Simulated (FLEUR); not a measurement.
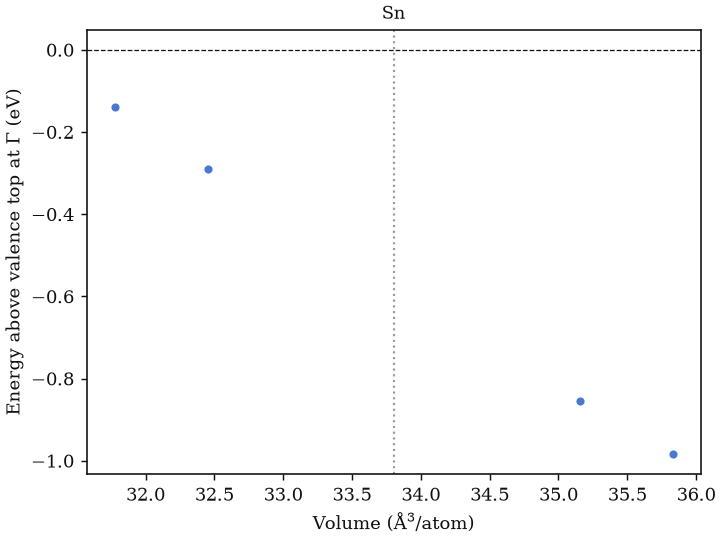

Lowest conduction level at Γ, counted from the valence-band top at Γ. A negative value at Γ means that the s-like level, then filled, lies under the p-like triplet: the bands are inverted and there is no gap. One run is left out (dotted line).

System: diamond-type Sn, space group Fd-3m (No. 227), 2 atoms in the primitive cell. The cell is scaled uniformly. Computed with FLEUR: revPBE, all-electron, no spin polarisation, no spin-orbit coupling, 7×7×7 k mesh, Fermi-Dirac smearing of 0.05 eV.

| volume | Γ (eV) |
| --- | --- |
| 31.77 Å³/atom | −0.14 |
| 32.45 Å³/atom | −0.29 |
| 35.16 Å³/atom | −0.85 |
| 35.83 Å³/atom | −0.98 |

> Fill in the row for 33.80 Å³/atom.

A fit through the other points against the logarithm of the volume gives −0.58 eV at Γ (a straight line). The run itself gives −0.58 eV, within 0.01 eV of the estimate.

Spin-orbit coupling is left out, which matters for Sn. This isn't the form of Sn at room conditions, which is tetragonal (white tin).

Cost: 5 timed runs behind this (revPBE equation of state; inputs of 2 atoms) needed 37 to 46 s of wall time each (median 40 s), on one thread of Arm Neoverse V1. Launch command: `inpgen -f crystal.txt -profile fastHighL; fleur_MPI`. The hosts were shared, so the times are rough.
